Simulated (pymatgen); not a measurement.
# X-ray and neutron powder patterns of ZnCl₂

ZnCl₂ (space group I4̄2d, No. 122); a = 5.398 Å and c = 10.330 Å. The two patterns below are simulations from the same structure, for Mo Kα₁ radiation (0.7093 Å) and neutrons of 2.0775 Å (without magnetic scattering). The axis Q = 4π sin θ/λ doesn’t depend on the wavelength, so lines of the same planes stand at the same place.

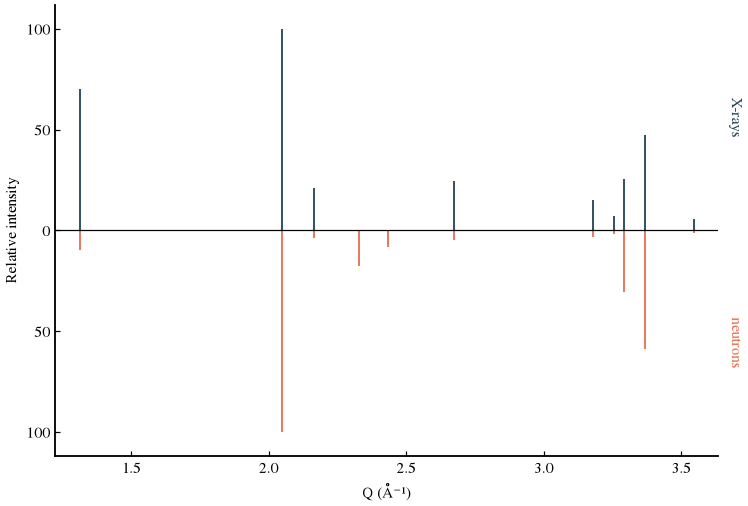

(112), at d = 3.070 Å, is the strongest line with both in the range shown. (101) goes from 70 % with X-rays to 10 % with neutrons. X-rays scatter from electrons, so Zn with 30 of them outweighs Cl with 17, and the atoms' scattering falls off towards high Q. Neutrons scatter from nuclei, without such a fall-off, and with scattering lengths that have nothing to do with the number of electrons: 5.7 fm for Zn and 9.6 fm for Cl. The X-ray pattern was computed with the atoms at rest, the neutron pattern with B factors of 0.9 to 1.1 Å². Both patterns are scaled to their strongest line in the range shown; lines under about 0.5 % are missing.

Wall times of the underlying runs (pymatgen, ZnCl2), all on 1 thread of Arm Neoverse N1, shared host:

| run | wall time |
| --- | --- |
| X-ray powder pattern | 1.9 s |
| neutron powder pattern | 1.9 s |
